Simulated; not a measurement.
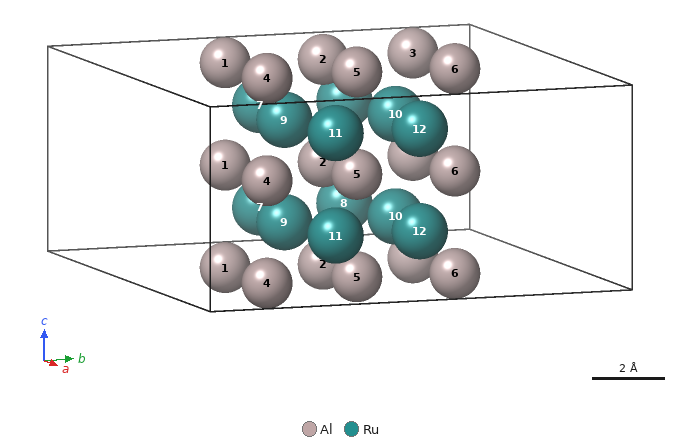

Figure 1. The input geometry (spheres-only view of the 2 repeat of the cell, with the vacuum cut short, seen slightly off an axis; atoms are numbered from 1 in the order of the input). An atom can appear more than once, as a periodic image.

Single-point calculation of AlRu

The run: single-point calculation of AlRu (12 atoms in the cell). Method and program: DFT, PBE, plane waves, PAW, Ueff = 3 eV on Ru d, no spin polarisation.

The structure derives from an entry of the Crystallography Open Database. Figures and captions count atoms from 1; the log counts them from 0 in places.

Input file
```yaml
crystal:
  lattice:
    - [15.0, 0.0, 0.0]
    - [0.0, 15.3, 0.0]
    - [0.0, 0.0, 2.8947353119]
  atoms:
    - { symbol: Al, position: [0.3881245911, 0.3167142268, 0.0] }
    - { symbol: Al, position: [0.410161069, 0.5, 0.0] }
    - { symbol: Al, position: [0.3881245911, 0.6832857732, 0.0] }
    - { symbol: Al, position: [0.6118754089, 0.3167142268, 0.0] }
    - { symbol: Al, position: [0.589838931, 0.5, 0.0] }
    - { symbol: Al, position: [0.6118754089, 0.6832857732, 0.0] }
    - { symbol: Ru, position: [0.2985445493, 0.4178405021, 0.5] }
    - { symbol: Ru, position: [0.2985445493, 0.5821594979, 0.5] }
    - { symbol: Ru, position: [0.5, 0.3914145098, 0.5] }
    - { symbol: Ru, position: [0.5, 0.6085854902, 0.5] }
    - { symbol: Ru, position: [0.7014554507, 0.4178405021, 0.5] }
    - { symbol: Ru, position: [0.7014554507, 0.5821594979, 0.5] }
basis:
  ecutwfc: 420
kpoints:
  mp_grid: { grid: [1, 1, 18] }
hamiltonian:
  xc: pbe
  hubbard: { sites: [{ species: Ru, l: d, u_eff: 3.0 }], double_counting: fll }
scf:
  occupations: { method: gaussian, width: 0.05 }
output:
  forces: true
  eigenvalues: true
  stress: true
```

Run as:
```bash
dft run input.yaml --threads 4 --pin off --max-ram 11264MiB --backend cpu --events-out ev --progress --plain --runs-dir out
```

The program's output
```
Al: projections on atomic orbitals take those of the free atom [Ne] 3s2 3p1, of charge +0.00 (hamiltonian.pseudopotentials.projection_atoms); the dataset's partial waves leave at most 3.3e-8 of an orbital's norm unspanned inside its sphere
Ru: projections on atomic orbitals take those of the free atom [Ar 3d10] 4s2 4p6 4d7 5s1, of charge +0.00 (hamiltonian.pseudopotentials.projection_atoms); the dataset's partial waves leave at most 8.1e-6 of an orbital's norm unspanned inside its sphere
Engine: dft, x86_64-unknown-linux-gnu
Pseudopotentials: kind: paw
Pseudopotential: Al, paw, valence charge 3, recommended cutoff 420 eV (normal), Al.paw
Pseudopotential: Ru, paw, valence charge 16, recommended cutoff 420 eV (normal), Ru.paw
Functional definition: PBE
  parameter kappa = 0.804
  parameter beta = 0.06672455060314922
  exchange = pbe_x(kappa = kappa, mu = beta*pi^2/3)
  correlation = pbe_c(beta = beta)
Crystal: 12 atoms, lattice volume = 664.342 Å³
Basis set: ecut = 420 eV, 12957 PW (Γ), exchange–correlation on 216×216×40 points (8 copies of the dense FFT grid, shifted against one another)
Bands: 69, of which v1, the nominal top of the filled ones, is band 57 counted from 1 (56 counted from 0)
Symmetry: 8 space group operations
Space group: Pmmm (ITA 47), of the structure as read, at distance tolerance 8.7e-5 Å
k-points: 10 of 18
Non-local potential: Al, projectors of the file, l = 0: 2, l = 1: 2, l = 2: 1
Non-local potential: Ru, projectors of the file, l = 0: 3, l = 1: 2, l = 2: 2, l = 3: 1
PAW form: soft (Blöchl's): semilocal exchange-correlation on the pseudo side does not see the compensation charge
PAW one-centre angular grid: Al, 110 points (default); XC on 64 Gauss nodes
PAW one-centre angular grid: Ru, 590 points (default); XC on 64 Gauss nodes
Initial density: superposition of atomic densities (neutral atoms: chi_scale 0, normalization atom)
Initial wavefunctions: pseudopotential atomic-orbital guess
Functional: x = pbe(κ = 0.804, μ = 0.2195149727645171), c = pbe(β = 0.06672455060314922)
SCF iter   1: F=—  HF=-38484.126637 eV  |F-HF|=—  |Δ(HF+E_count)|=         —  Δρ=3.95e-2  dr2=4.91e1  ethr=3.10e-3  ⟨swp⟩=10.2  Hψ=3472  notcnv=0
preconditioner: auto → LDOS  [metal: Δε(μ)=0.024 eV  Ē_g=5.233 eV  σ=0.050 eV  W_gap=0.27  n_scr=68 (ndim 8)  ℏωp=11.7 eV  f_vac=0.604  D(μ)=14.60/eV (n_scr^D=68)  β→1.0]
SCF iter   2: F=—  HF=-38477.617424 eV  |F-HF|=—  |Δ(HF+E_count)|=    6.51e0  Δρ=2.58e-2  dr2=9.62e0  ethr=3.10e-3  ⟨swp⟩=4.7  Hψ=1832  notcnv=0  defer=44
SCF iter   3: F=—  HF=-38477.332476 eV  |F-HF|=—  |Δ(HF+E_count)|=   2.85e-1  Δρ=2.57e-2  dr2=7.09e0  ethr=3.10e-3  ⟨swp⟩=3.2  Hψ=1270  notcnv=0  defer=44
SCF iter   4: F=—  HF=-38476.626154 eV  |F-HF|=—  |Δ(HF+E_count)|=   7.06e-1  Δρ=1.06e-2  dr2=8.17e-1  ethr=3.10e-3  ⟨swp⟩=2.5  Hψ=1239  notcnv=0  defer=44
SCF iter   5: F=—  HF=-38476.650403 eV  |F-HF|=—  |Δ(HF+E_count)|=   2.42e-2  Δρ=6.61e-3  dr2=2.86e-1  ethr=7.16e-4  ⟨swp⟩=2.8  Hψ=1365  notcnv=0  defer=50
SCF iter   6: F=—  HF=-38476.638859 eV  |F-HF|=—  |Δ(HF+E_count)|=   1.15e-2  Δρ=3.06e-3  dr2=3.64e-2  ethr=2.51e-4  ⟨swp⟩=2.1  Hψ=933  notcnv=0  defer=50
SCF iter   7: F=—  HF=-38476.654875 eV  |F-HF|=—  |Δ(HF+E_count)|=   1.60e-2  Δρ=1.40e-3  dr2=1.05e-2  ethr=3.19e-5  ⟨swp⟩=2.1  Hψ=1049  notcnv=0  defer=50
SCF iter   8: F=—  HF=-38476.660521 eV  |F-HF|=—  |Δ(HF+E_count)|=   5.65e-3  Δρ=6.51e-4  dr2=2.09e-3  ethr=9.19e-6  ⟨swp⟩=2.0  Hψ=982  notcnv=0  defer=50
SCF iter   9: F=—  HF=-38476.661608 eV  |F-HF|=—  |Δ(HF+E_count)|=   1.09e-3  Δρ=3.87e-4  dr2=9.45e-4  ethr=1.83e-6  ⟨swp⟩=3.0  Hψ=985  notcnv=0  defer=50
SCF iter  10: F=—  HF=-38476.661734 eV  |F-HF|=—  |Δ(HF+E_count)|=   1.26e-4  Δρ=2.24e-4  dr2=2.12e-4  ethr=8.29e-7  ⟨swp⟩=2.0  Hψ=953  notcnv=0  defer=50
SCF iter  11: F=—  HF=-38476.661733 eV  |F-HF|=—  |Δ(HF+E_count)|=   1.14e-6  Δρ=1.07e-4  dr2=7.30e-5  ethr=1.86e-7  ⟨swp⟩=2.0  Hψ=971  notcnv=0  defer=50
SCF iter  12: F=—  HF=-38476.662028 eV  |F-HF|=—  |Δ(HF+E_count)|=   2.95e-4  Δρ=4.96e-5  dr2=1.70e-5  ethr=6.40e-8  ⟨swp⟩=2.1  Hψ=980  notcnv=0  defer=50
SCF iter  13: F=—  HF=-38476.662031 eV  |F-HF|=—  |Δ(HF+E_count)|=   3.53e-6  Δρ=2.47e-5  dr2=5.10e-6  ethr=1.49e-8  ⟨swp⟩=2.0  Hψ=940  notcnv=0  defer=50
SCF iter  14: F=—  HF=-38476.662032 eV  |F-HF|=—  |Δ(HF+E_count)|=   9.01e-7  Δρ=1.25e-5  dr2=1.50e-6  ethr=4.47e-9  ⟨swp⟩=2.2  Hψ=947  notcnv=0  defer=50
SCF iter  15: F=—  HF=-38476.662033 eV  |F-HF|=—  |Δ(HF+E_count)|=   8.45e-7  Δρ=5.55e-6  dr2=4.70e-7  ethr=1.31e-9  ⟨swp⟩=2.2  Hψ=953  notcnv=0  defer=50
SCF iter  16: F=-38476.662033 eV  HF=-38476.662033 eV  |F-HF|=1.78e-8  |Δ(HF+E_count)|=   2.93e-7  Δρ=3.11e-6  dr2=8.21e-8  ethr=8.77e-11  ⟨swp⟩=16.1  Hψ=4030  notcnv=0
SCF 1 converged in 16 iterations: F = -38476.662033 eV  dr2 = 8.21e-8
  greatest PAW one-centre occupation: 0.999 electrons in one spin orbital (limit 2), on the Ru atom at site 11 (counted from 0), in its partial waves of l = 0
```

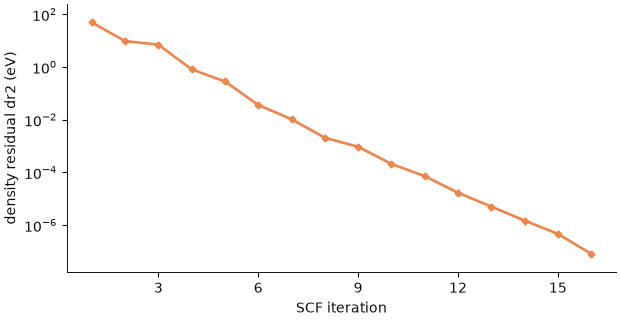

Figure 2. Convergence of the self-consistent field: density residual dr2 against the SCF iteration. The residual falls at every step.

```
SCF converged after 16 iterations
Free energy (F): -38476.662033 eV
Harris-Foulkes:  -38476.662033 eV  (|F-HF|=1.78e-8)
Internal energy: -38476.651485 eV  (E = F + TS)
E sigma→0 (E₀):  -38476.656759 eV
Entropy (-TS):   -0.010548 eV (-0.879 meV/atom)
Fermi energy:    0.878244 eV
--- Per-component energies (eV) ---
  E_band       = -2446.059799
  E_kinetic    = 3253.891641
  E_local      = -60489.597768  (includes V_loc(G=0)·N_el)
  E_nonlocal   = 2142.949000
  E_hartree    = 27830.081825
  E_xc         = -1379.302851
  E_vxc        = -1604.784309  (∫ρ·V_xc dr)
  E_hubbard    = 14.834704  (on-site DFT+U / exact-exchange correction)
  E_vhub       = -39.231787  (the Hubbard potential's part of the band-sum identity)
  E_paw        = -23580.478789  (= ΣΔE_a)
  E_vpaw       = -1369.492962  (= ΣTr[D̂ρ^β])
  E_aug_tail   = -0.001082  (compensation charges beyond the density's cutoff)
  E_ewald      = 13730.971834
  E_smearing   = -0.010548  (= −TS)
  E_closure    = 0.000000  (closes the sum)
  Σ components = -38476.662033   (vs F -38476.662033, Δ=0.00e0)
--- Forces (eV/Å), atoms counted from 1 ---
  atom   1  Al     0.13102098     0.21696652     0.00000000
  atom   2  Al    -0.06285654     0.00000000     0.00000000
  atom   3  Al     0.13102098    -0.21696652     0.00000000
  atom   4  Al    -0.13102098     0.21696652     0.00000000
  atom   5  Al     0.06285654     0.00000000     0.00000000
  atom   6  Al    -0.13102098    -0.21696652     0.00000000
  atom   7  Ru     0.11628982    -0.16990095     0.00000000
  atom   8  Ru     0.11628982     0.16990095     0.00000000
  atom   9  Ru     0.00000000     0.16640270     0.00000000
  atom  10  Ru     0.00000000    -0.16640270     0.00000000
  atom  11  Ru    -0.11628982    -0.16990095     0.00000000
  atom  12  Ru    -0.11628982     0.16990095     0.00000000
  max |Σ_I F_I| component: 5.55e-17 eV/Å
--- Stress (GPa, compression-positive) ---
       -0.516673       0.000000       0.000000
        0.000000      -0.516778       0.000000
        0.000000       0.000000       0.320458
  P = ⅓ Tr σ = -0.2377 GPa (-2.377 kbar)
--- Band table (eV; the first three rows and the last of 10) ---
  k-point 0: bands = ["-70.5776", "-70.5775", "-70.5145", "-70.5144", "-70.3678", "-70.3663", "-41.0306", "-41.0303", "-40.6754", "-40.6645", "-40.5456", "-40.5232", "-40.5146", "-40.5138", "-40.4719", "-40.4561", "-40.4541", "-40.4540", "-40.4259", "-40.4002", "-40.4001", "-40.3883", "-40.2420", "-40.2393", "-8.1027", "-6.6374", "-6.4190", "-5.3891", "-5.2451", "-5.2143", "-3.9023", "-3.1899", "-3.0160", "-2.8898", "-2.7779", "-2.7307", "-2.5132", "-2.2707", "-2.2170", "-2.0004", "-1.9002", "-1.7948", "-1.5874", "-0.9992", "-0.9479", "-0.8333", "-0.6964", "-0.5086", "-0.3071", "-0.2773", "-0.1756", "-0.1662", "-0.1270", "-0.0281", "0.0140", "0.1319", "0.1948", "0.4335", "0.6987", "0.8246", "1.0475", "1.3563", "1.3622", "1.6832", "1.9507", "2.0231", "2.5358", "2.6935", "2.7452"]
  k-point 1: bands = ["-70.5768", "-70.5767", "-70.5137", "-70.5136", "-70.3671", "-70.3655", "-41.0297", "-41.0294", "-40.6744", "-40.6635", "-40.5447", "-40.5225", "-40.5139", "-40.5130", "-40.4712", "-40.4627", "-40.4626", "-40.4553", "-40.4249", "-40.4085", "-40.4084", "-40.3874", "-40.2510", "-40.2483", "-8.0476", "-6.5813", "-6.3851", "-5.3582", "-5.2079", "-5.1870", "-3.8310", "-3.1265", "-2.9758", "-2.8570", "-2.7178", "-2.6743", "-2.4820", "-2.2823", "-2.1857", "-1.9584", "-1.9324", "-1.7791", "-1.5730", "-1.0835", "-0.9333", "-0.9248", "-0.6261", "-0.5823", "-0.5745", "-0.4817", "-0.3366", "-0.1131", "-0.0756", "-0.0569", "0.0431", "0.0746", "0.1083", "0.3604", "0.8848", "0.9696", "1.1711", "1.2788", "1.2990", "1.7463", "1.9774", "2.0826", "2.6491", "2.7767", "2.8736"]
  k-point 2: bands = ["-70.5748", "-70.5747", "-70.5114", "-70.5112", "-70.3649", "-70.3632", "-41.0269", "-41.0267", "-40.6715", "-40.6607", "-40.5423", "-40.5203", "-40.5118", "-40.5108", "-40.4875", "-40.4874", "-40.4690", "-40.4531", "-40.4323", "-40.4321", "-40.4221", "-40.3849", "-40.2771", "-40.2742", "-7.8852", "-6.4166", "-6.2893", "-5.2719", "-5.1082", "-5.0995", "-3.6283", "-2.9536", "-2.8685", "-2.7927", "-2.5459", "-2.5396", "-2.4049", "-2.3008", "-2.0865", "-2.0251", "-1.8331", "-1.7338", "-1.5192", "-1.2731", "-1.0235", "-0.9657", "-0.9576", "-0.8994", "-0.7287", "-0.5394", "-0.4880", "-0.2909", "-0.2464", "-0.1692", "-0.0948", "0.0505", "0.1788", "0.2890", "1.0283", "1.1105", "1.1729", "1.4561", "1.4690", "1.8779", "2.0520", "2.2227", "2.9481", "2.9997", "3.2140"]
  k-point 9: bands = ["-70.5569", "-70.5567", "-70.4897", "-70.4895", "-70.3441", "-70.3421", "-40.9986", "-40.9984", "-40.7334", "-40.7331", "-40.6682", "-40.6678", "-40.6407", "-40.6315", "-40.5344", "-40.5298", "-40.5157", "-40.4978", "-40.4903", "-40.4864", "-40.4455", "-40.4298", "-40.3931", "-40.3581", "-5.6179", "-5.4585", "-4.9637", "-4.1451", "-4.0991", "-3.8945", "-3.6681", "-3.5664", "-3.3234", "-2.9662", "-2.9443", "-2.8917", "-2.6355", "-2.4133", "-2.0684", "-1.8149", "-1.6667", "-1.4586", "-1.2864", "-1.2564", "-1.2119", "-1.1785", "-1.1734", "-0.7106", "-0.5901", "0.1023", "0.1158", "0.3399", "0.7924", "0.9089", "1.2025", "1.2830", "1.3219", "1.8042", "2.0503", "2.0680", "2.5147", "2.8568", "2.8638", "2.9987", "3.0562", "3.0903", "3.2960", "4.0123", "4.2339"]
Occupation matrices written to [file]
```

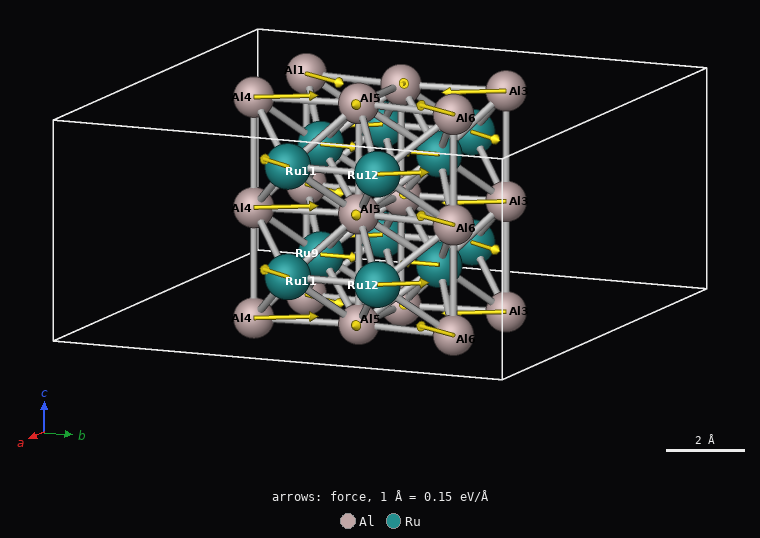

Figure 3. Forces on the atoms as yellow arrows (ball-and-stick view of the 2 repeat of the cell, with the vacuum cut short, seen slightly off an axis; atoms are numbered from 1 in the order of the input). The largest act on Al1, Al3, Al4, Al6 (0.25 eV/Å); Ru7, Ru8, Ru11, Ru12 (0.21 eV/Å); Ru9, Ru10 (0.17 eV/Å). The geometry is not a stationary point of this energy.

Key numbers

```csv
quantity,value
outcome,converged
electrons treated,114
free energy,−38476.6620 eV
Fermi energy,0.878 eV
gap on the k-point mesh,none (metallic)
largest force (length of the vector),0.253 eV/Å
hardware,"4 threads of Intel Xeon @ 2.50GHz (Skylake/Cascade Lake), 32 GiB of memory available, shared host"
wall time,26 s (CPU time 99 s)
peak memory,1.8 GiB
```

Settings chosen away from the usual ones: hamiltonian.hubbard set to {"sites": [{"species": "Ru", "l": "d", "u_eff": 3.0}], "double_counting": "fll"}.
